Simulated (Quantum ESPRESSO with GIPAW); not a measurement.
# Parts of the ¹⁷O shielding in Li₂SO₄·H₂O

Li₂SO₄·H₂O (space group P2₁, No. 4). Shieldings were computed by the GIPAW method with PBEsol in Quantum ESPRESSO, after the atoms had been relaxed in the given cell. The method adds up four parts: the currents of the core electrons, of the valence electrons as smooth waves, and two corrections for what these waves miss close to the nucleus, one diamagnetic and one paramagnetic.

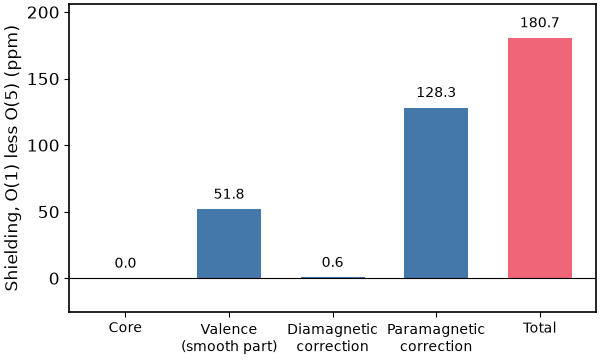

| site | neighbours | core | valence | diamagnetic corr. | paramagnetic corr. | shielding (ppm) |
| --- | --- | --- | --- | --- | --- | --- |
| O(5) | one S and one Li at 1.48 to 1.92 Å | 270.5 | 23.5 | 17.6 | −228.6 | 83.0 |
| O(3) | one S and two Li at 1.49 to 1.97 Å | 270.5 | 25.4 | 17.7 | −224.0 | 89.5 |
| O(4) | one S and two Li at 1.49 to 1.93 Å | 270.5 | 25.5 | 17.7 | −223.6 | 90.1 |
| O(2) | one S and two Li at 1.49 to 1.98 Å | 270.5 | 26.5 | 17.7 | −221.4 | 93.3 |
| O(1) | the oxygen of a water molecule | 270.5 | 75.3 | 18.2 | −100.4 | 263.6 |

O(1) is shielded by 180.7 ppm more than O(5). Most of this, 128.3 ppm, comes from the paramagnetic correction. The core, though it shields strongly, is taken from the free atom and drops out of the difference. The paramagnetic part depends on how easily the field mixes filled with empty states around the atom, which is where neighbours and bonds tell.

Measured cost of this study's runs, whether or not they are used above (PBEsol, Li2H2SO5, 20 atoms, k-mesh 3×3×2, cutoff 55 Ry), all on 8 MPI ranks of Arm Neoverse N1, shared host:

| program | run | wall time |
| --- | --- | --- |
| Quantum ESPRESSO | SCF | 2.5 min |
| Quantum ESPRESSO's gipaw.x | NMR shieldings | 11 min |

Each time is that of one step. Some steps read the files of earlier runs, which need not all be listed here.

[This study's Quantum ESPRESSO runs used a patched development version (8.0dev).]
